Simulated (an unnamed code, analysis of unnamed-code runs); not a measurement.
# Li2ZnCl4 (Fd-3m): Zn_i (6-fold void), q = +1, part 2 of 2

How does the lattice of Li2ZnCl4 (Fd-3m) respond to Zn_i (6-fold void) at charge +1, and which states lie at the filling edge? The model is a cell of 56 host atoms with 1 Zn put in.

unnamed code; plane-wave PAW DFT, PBEsol; relaxation and single points of a defect supercell at fixed charge in a uniform background.

So far: Starting point; Relaxing the atoms, PBEsol.

### Step 2. Relaxing the atoms, PBEsol (continued)

Level of this step: plane-wave PAW DFT, PBEsol; relaxation of all atoms of a defect supercell at fixed charge in a uniform background; PAW set soft_1 (unnamed code).

Relaxation path:

```tsv
step	energy less that of the first step (eV)	largest force component (eV/Å)
1	0.0000	1.6697
2	-1.3218	0.8182
3	-1.9650	0.6170
4	-2.2761	0.5637
5	-2.3501	0.3251
6	-2.4389	0.2721
7	-2.4669	0.0544
8	-2.4695	0.0160
9	-2.4702	0.0217
10	-2.4704	0.0032
```

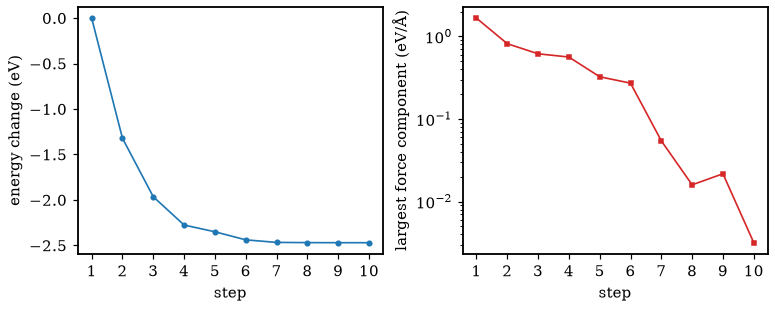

Energy and largest force along the relaxation.

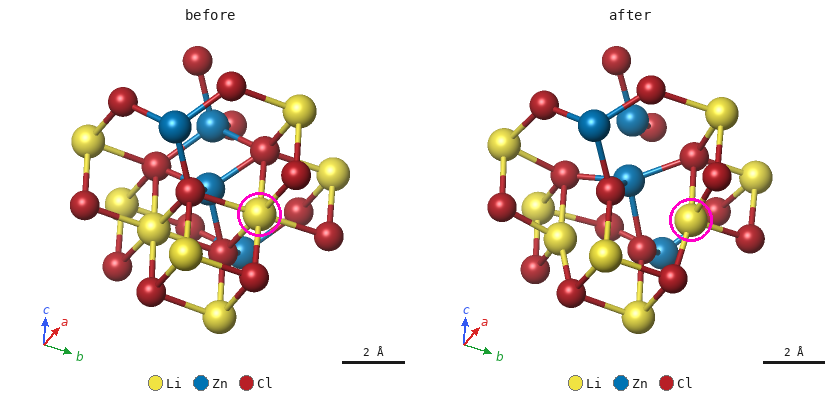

Before and after: the atoms that start within 5 Å of the centre. Li12, which moves most, is ringed if it is among them.

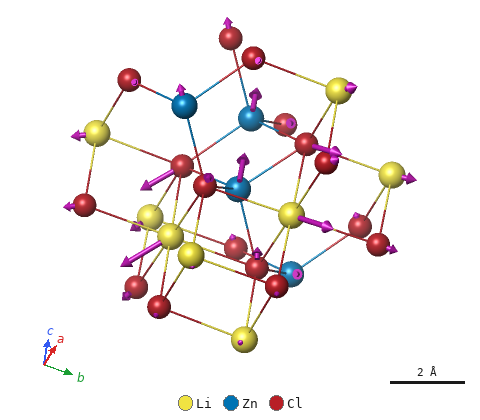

Displacements in the relaxation from the typed sites near the centre, exaggerated, the mean shift taken out; the longest in the cell stands for 0.53 Å.

The atoms that moved most (Å, from the sites as typed, ahead of the random displacement, the mean shift of all atoms taken out):

```tsv
atom	dx	dy	dz	length
Li12	0.327	0.326	-0.263	0.531
Li1	-0.327	-0.327	-0.262	0.531
Cl29	-0.272	-0.272	-0.203	0.435
Cl48	0.272	0.272	-0.202	0.434
Zn57	-0.001	0.000	0.414	0.414
Zn20	0.001	0.001	0.336	0.336
Li8	0.152	0.080	-0.038	0.176
Li13	-0.152	-0.080	-0.037	0.176
```

The largest force component ends at 0.0032 eV/Å, within the tolerance of 0.01 eV/Å. The energy fell by 2.47 eV, counted from the randomly displaced start.

Neighbours of Zn57 at the end:

```tsv
atom	distance (Å)
Cl29	2.319
Cl48	2.320
Cl26	2.359
Cl51	2.359
Zn20	2.447
Li1	3.018
Li12	3.019
Zn22	3.741
Zn23	3.742
```

### Step 3. Levels and charges at this geometry

This run also reports how far each state near the gap is spread, and the spin density at the nuclei.

qp1_M1.point/input.yaml

```yaml
crystal:
  checkpoint: "../qp1_M1.relax_smeared.run"
  host: checkpoint
total_charge: 1
basis:
  ecutwfc: 420
  xc_grid: 2
hamiltonian:
  xc: pbesol
  pseudopotentials: { kind: paw, paw: { folder: soft_1 }, xc_functional: pbe }
kpoints:
  mp_grid: { grid: [1, 1, 1] }
magnetization:
  spin_polarized: true
  initial_magnetization: 1
  spin_locking: { lock_magnetization: hard }
scf:
  occupations: { method: fermi_dirac, width: 0.01 }
  max_iter: 80
output:
  forces: true
  eigenvalues: true
  charged_corrections:
    epsilon: 3.24
    static_epsilon: 8.04
    defect_position: [0.5, 0.5, 0.753276]
  eigenstates: { localisation: true }
  populations: true
  efg: {}
  band_densities: [{ bands: [v1, v1] }, { bands: [c1, c1] }]
  write_density: true
  write_potential: true
  volumetric_format: npy
checkpoint:
  read: "../qp1_M1.relax_smeared.run"
  write: "../qp1_M1.point.run"
  compress: false
  write_wavefunctions: false
  write_every: 100000
```

Started as:

```bash
$ dft run input.yaml --threads 4 --pin off --max-ram 7536MiB --backend cpu --events-out ev --progress --plain --runs-dir out
```

Numbers of over 12 decimals in the logs are rounded to 6 here.

Output:

```text
[...]
crystal.checkpoint: the structure is that of <dir>, a `relax` run, at its step 10: its result, under pbesol at a charge of 1 e; 57 atoms read, 0 with a starting moment; crystal.structure_sha256 for this input is
[...]
Crystal: 57 atoms, lattice volume = 1071.315 Å³
Basis set: ecut = 420 eV, 20863 PW (Γ), exchange–correlation on 144×144×144 points (8 copies of the dense FFT grid, shifted against one another)
Bands: 247, of which v1, the nominal top of the filled ones, is band 190 counted from 1 (189 counted from 0)
Symmetry: 1 space group operations
[...]
k-points: 1
[...]
Stability of the state it starts from, as read at its close in the collinear treatment: not read negative (Ritz values of 1 − χ₀K, real part plus size of imaginary part, from 1.1 to 1.4, by its mixing steps under no symmetry); [...]
Starting moments: Σ|m| = 1 μB on 57 of 57 sites; this step starts from the density that it was given
[...]
SCF iter   1: F=—  HF=-66809.935353 eV  |F-HF|=—  |Δ(HF+E_count)|=         —  Δρ=1.02e-6 (↑1.02e-6 ↓1.00e-6)  dr2=5.92e-8  dr2_m=3.39e-11  M=1.000 μB ∫|m|=1.067 μB  β_m=0.30  ethr=4.94e-11  ⟨swp⟩=4.5  Hψ=1208  notcnv=0
[...]
SCF iter   2: F=-66809.935353 eV  HF=-66809.935353 eV  |F-HF|=1.02e-8  |Δ(HF+E_count)|=   7.92e-9  Δρ=6.54e-7 (↑6.54e-7 ↓6.43e-7)  dr2=2.53e-8  dr2_m=1.76e-11  M=1.000 μB ∫|m|=1.067 μB  ethr=1.56e-11  ⟨swp⟩=7.0  Hψ=2462  notcnv=0
SCF 1 converged in 2 iterations: F = -66809.935353 eV  dr2 = 2.53e-8
[...]
SCF converged after 2 iterations
[...]
Magnetization: 1.0000 μB (190.0000 up, 189.0000 down)
Absolute magnetization: 1.0784 μB (∫|ρ↑−ρ↓|, with the PAW one-centre terms)
[...]
Per-site moments (μB) at R_I (Å): [(0.00018787, 0.966984), (0.000520297, 1.022504), (0.000519603, 1.022520), [... 54 left out ...]
Free energy (F): -66809.935353 eV
[...]
Internal energy: -66809.935353 eV  (E = F + TS)
E sigma→0 (E₀):  -66809.935353 eV
Fermi energy:    5.139112 (↑ 5.739331, ↓ 3.901253) eV
[...]
--- Forces (eV/Å), atoms counted from 1 ---
  atom   1  Li    -0.00032953    -0.00000673     0.00023399
  atom   2  Li     0.00051716     0.00025562     0.00014218
  [... 9 atoms left out ...]
  atom  12  Li     0.00002007     0.00057383     0.00157077
  [... 7 atoms left out ...]
  atom  20  Zn    -0.00026769     0.00048890     0.00260196
  [... 1 atom left out ...]
  atom  22  Zn    -0.00030610     0.00038108    -0.00150521
  atom  23  Zn     0.00014445    -0.00058013    -0.00171107
  [... 2 atoms left out ...]
  atom  26  Cl     0.00190904    -0.00133843     0.00240619
  [... 2 atoms left out ...]
  atom  29  Cl     0.00009972    -0.00019061     0.00146817
  [... 18 atoms left out ...]
  atom  48  Cl    -0.00133040    -0.00132339     0.00006626
  [... 2 atoms left out ...]
  atom  51  Cl    -0.00118882     0.00188768     0.00267555
  [... 5 atoms left out ...]
  atom  57  Zn     0.00160794     0.00136641    -0.00320016
  max |Σ_I F_I| component: 9.77e-6 eV/Å
--- PAW observables at the nuclei: V_zz in 10²¹ V/m², potentials from the cell's mean, atoms counted from 1 ---
  atom   1  Li V_zz =    +0.104954   η = 0.0256   by run symmetry: allowed
            electrostatic potential = -165.937826 V   contact ρ = 92.917062 e/Å³   contact ρ_s (e/Å³): all electrons +0.000350, valence +0.000364
  [... 20 lines on atoms farther from the defect left out ...]
  atom  12  Li V_zz =    +0.104843   η = 0.0271   by run symmetry: allowed
[...]
atom  20  Zn V_zz =   +10.023649   η = 0.3199   by run symmetry: allowed
[...]
atom  22  Zn V_zz =    +4.064722   η = 0.1078   by run symmetry: allowed
[...]
atom  23  Zn V_zz =    +4.066801   η = 0.1073   by run symmetry: allowed
[...]
atom  26  Cl V_zz =   -10.117537   η = 0.5995   by run symmetry: allowed
[...]
atom  29  Cl V_zz =   +10.004142   η = 0.3952   by run symmetry: allowed
[...]
atom  48  Cl V_zz =    +9.996447   η = 0.3976   by run symmetry: allowed
[...]
atom  51  Cl V_zz =   -10.112030   η = 0.5998   by run symmetry: allowed
[...]
atom  57  Zn V_zz =    +4.740648   η = 0.3369   by run symmetry: allowed
[...]
--- Charged-cell corrections in eV (Makov–Payne, q = +1.000 e, ε = 3.240 of the electrons, 8.040 with the ions) ---
[...]
E_corr1          = +0.616182  (monopole, q²α_M/2εL)
  F Makov-Payne    = n/a  (the rows are of the electrons' constant alone; dft place-levels tells what screens the charge)
[...]
--- Band table (eV) ---
[...]
--- Löwdin populations: 57 sites ---
  site symbol       q [e]    m [muB]
     0     Li      2.3458     0.0003
     1     Li      2.3488     0.0009
  [... 9 atoms left out ...]
    11     Li      2.3457     0.0003
  [... 7 atoms left out ...]
    19     Zn     10.9178     0.2943
  [... 1 atom left out ...]
    21     Zn     10.6054     0.0001
    22     Zn     10.6054     0.0001
  [... 2 atoms left out ...]
    25     Cl      7.5752     0.0075
  [... 2 atoms left out ...]
    28     Cl      7.5565     0.1027
  [... 18 atoms left out ...]
    47     Cl      7.5565     0.1029
  [... 2 atoms left out ...]
    50     Cl      7.5752     0.0075
  [... 5 atoms left out ...]
    56     Zn     10.8123     0.1671
  spilling = 0.007044 (of n_electrons = 379.000000)
--- Band densities, each state counted as filled ---
  window                                       electrons  max residual (eV)  cut levels
  bands: [v1, v1]                    1.000000 + 1.000000             1.4e-5           0
  bands: [c1, c1]                    1.000000 + 1.000000             2.0e-5           0
```

Elapsed: 20 s, on 4 threads of Arm Neoverse V1, shared host; peak memory 1.6 GiB.

States next to the filling edge at the first k-point, on the run's own zero (eigenstates.tsv). The participation number counts the atoms that a state is spread over, of 57; bands count from 0.

```tsv
spin	band	energy (eV)	occupation	participation	largest share on	share
down	183	2.192	1.00	18.0	Cl36	0.12
down	184	2.219	1.00	22.8	Cl50	0.06
down	185	2.226	1.00	19.9	Cl32	0.09
down	186	2.333	1.00	34.6	Cl30	0.04
down	187	2.383	1.00	35.4	Cl42	0.04
down	188	2.410	1.00	32.8	Cl27	0.05
down	189	5.391	0.00	6.9	Zn20	0.28
down	190	6.598	0.00	19.3	Zn22	0.11
down	191	7.358	0.00	19.9	Zn57	0.10
down	192	7.817	0.00	14.2	Zn57	0.16
down	193	8.230	0.00	8.6	Zn23	0.21
up	184	2.215	1.00	23.2	Cl50	0.06
up	185	2.223	1.00	19.9	Cl32	0.09
up	186	2.327	1.00	34.2	Cl30	0.04
up	187	2.376	1.00	35.1	Cl42	0.04
up	188	2.401	1.00	32.9	Cl27	0.05
up	189	4.887	1.00	6.5	Zn20	0.28
up	190	6.592	0.00	19.3	Zn22	0.11
up	191	7.271	0.00	20.4	Zn57	0.10
up	192	7.723	0.00	14.4	Zn57	0.16
up	193	8.218	0.00	9.6	Zn23	0.20
up	194	8.281	0.00	19.3	Zn21	0.11
```

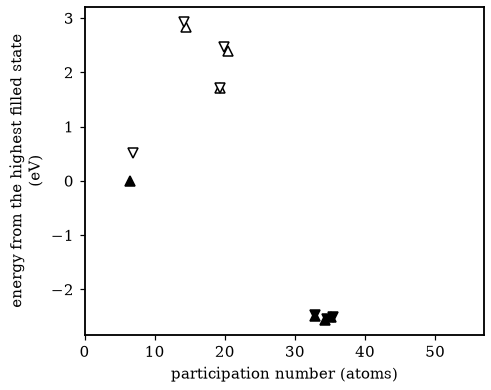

States next to the filling edge at the first k-point: energy against spread. Filled marks are occupied, open marks empty; triangles up and down are the spins.

Under PBEsol at the zone centre alone, the highest filled state is spin up, spread over 6 of 57 atoms, and the lowest empty one, 0.50 eV above it, is spin down, spread over 7 of 57 atoms.

Valence electrons by atom (Löwdin), nearest atoms first, with the excess over far atoms of the same element, which can also hold differences between inequivalent host sites (the log counts sites from 0):

```tsv
atom	distance from the centre (Å)	electrons	excess
Zn57	0.41	10.812	0.205
Cl26	2.09	7.575	-0.014
Cl51	2.10	7.575	-0.014
Cl29	2.45	7.556	-0.033
Cl48	2.46	7.556	-0.033
Li1	2.76	2.346	-0.002
Li12	2.77	2.346	-0.002
Zn20	2.86	10.918	0.310
```

The largest moments in the atoms' spheres: Zn20 0.11, Cl48 0.10, Cl29 0.10, Zn57 0.08, Cl38 0.04, Cl43 0.04 μB.

Contact couplings A = (2/3) μ0 ge μB gN μN ρs / (2S h), for each element's most abundant magnetic isotope:

```tsv
atom	isotope	distance from the centre (Å)	contact spin density (e/Å³)	A (MHz)
Zn20	67Zn	2.86	17.7	735.5
Zn57	67Zn	0.41	8.05	334.2
Cl48	35Cl	2.46	1.82	118.6
Cl29	35Cl	2.45	1.82	118.4
Cl38	35Cl	4.39	0.760	49.4
Cl43	35Cl	4.39	0.760	49.3
Zn17	67Zn	7.67	1.15	47.9
Zn18	67Zn	5.77	0.850	35.3
Zn19	67Zn	5.78	0.850	35.3
Cl32	35Cl	5.57	0.331	21.5
```

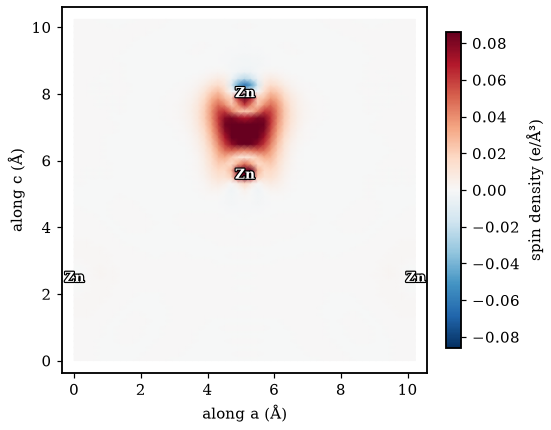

Spin density in the ac plane at fractional y = 0.500, through the centre, with atoms of Zn within 0.45 Å of it.

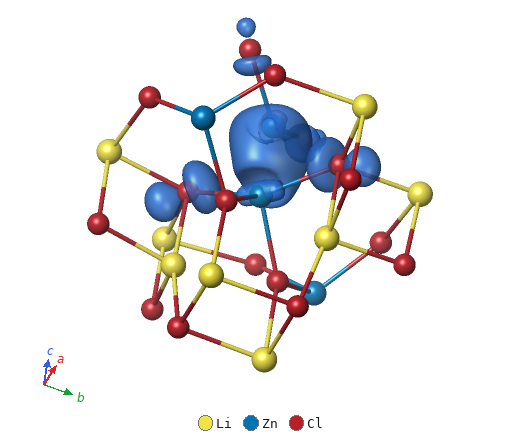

Surfaces of spin density = ±0.024 e/Å³, which hold about 50 % of the integral of its size. The two colours are the two signs. Atoms within 5.5 Å of the centre are drawn.

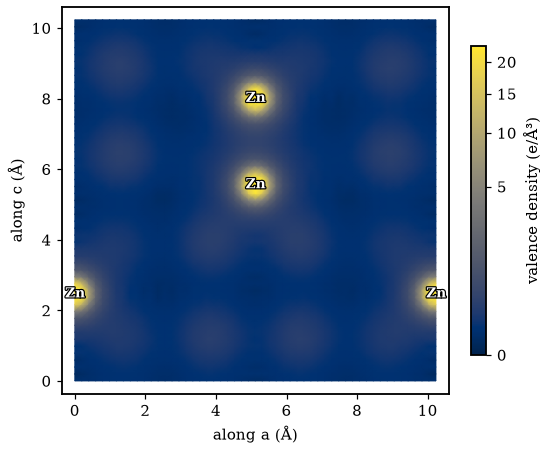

Valence density in the ac plane at fractional y = 0.500, through the centre, with atoms of Zn within 0.45 Å of it. It is the smooth field of the valence electrons, not physical close to the nuclei. The colour scale is stretched toward low values.

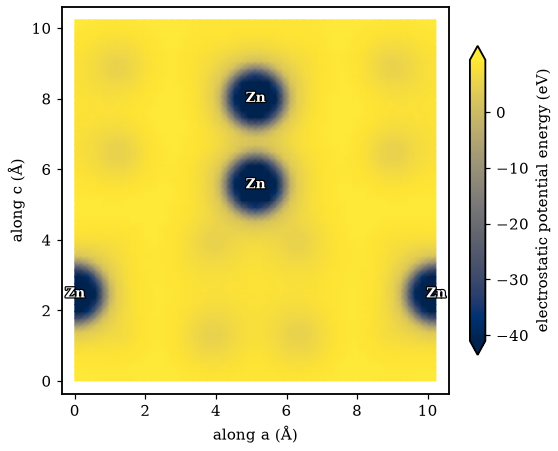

Electrostatic potential energy in the ac plane at fractional y = 0.500, through the centre, with atoms of Zn within 0.45 Å of it. With pseudopotentials it is smooth inside the atoms' cores, unlike the true potential.

From the caveats of place-levels on the PBEsol run of this state at the zone centre alone, each cut to its opening words:

- charge +1 (1 μB): its only k-point is the zone centre, where a defect's energies can be off by tenths of an eV or more
- charge +1 (1 μB): its alignment with the host at atomic sites is doubtful: the mean over the far sites moves by +0.0588 eV from their farther parts to their nearer, more than [...]
- charge +1 (1 μB): its displacements don't fall off away from the defect: farther atoms stand 0.033 Å off the host's places

### Step 4. Outcome

```json
{
 "charge": "+1",
 "total moment": "1.00 μB, locked in the input",
 "energy gained in the first finished relaxation of this state as set up": "2.47 eV, from the start as set up",
 "largest displacement from the places given at the start": "0.53 Å",
 "neighbours of Zn57": "Cl 2.32, Cl 2.32, Cl 2.36, Cl 2.36, Zn 2.45, Li 3.02, Li 3.02 Å",
 "correction by place-levels, image charge and alignment (PBEsol)": "0.46 eV",
 "highest filled state at the first k-point": "spin up, spread over 6 of 57 atoms",
 "lowest empty state at the first k-point": "0.50 eV above it, spin down, spread over 7 of 57 atoms",
 "largest contact hyperfine coupling": "736 MHz (67Zn, Zn20)"
}
```

What this shows: At charge +1 the cell relaxes by 2.47 eV from its start (a figure that depends in part on that start) in its first finished relaxation; after the last one (PBEsol) atoms stand up to 0.53 Å from the places given at the start; at the first k-point the highest filled state is spread over 6 of 57 atoms and the lowest empty one lies 0.50 eV above it. place-levels (PBEsol) holds charge +1 at 1 μB, and puts (+1/0) at 2.38 eV above the valence top, with a gap of 4.19 eV. The energy fell by 2.470 eV from the randomly displaced start; against the sites as typed, Li12 ends farthest off, by 0.53 Å, once the mean shift is taken out. Against a neutral run at the same places, place-levels reads the difference in charge as narrow (1.67 Å where it is widest against the cell, wide from 1.77 Å); the carrier so read can be that of either run. Limits: sampling at the zone centre alone can move energies of charged and open-shell states by tenths of an eV or more in cells of this size; PBEsol makes the gap too small and tends to spread out bound carriers.

[Logs are printed without paths, hosts, clocks, repeated set-up lines and the standing remarks that a program may print on its own settings, such as how far it seeks lower states.]

[Hosts, paths, dates, database ids (printed as entryN), source tags and the programs' standing remarks are cut or masked in the printed files.]

[A defect's name tells the site on which it was built; relaxed atoms can leave that site.]

[For some hosts the program warned that the k-mesh of the response run may be too coarse for force constants and the static dielectric constant; such warnings are not shown here.]
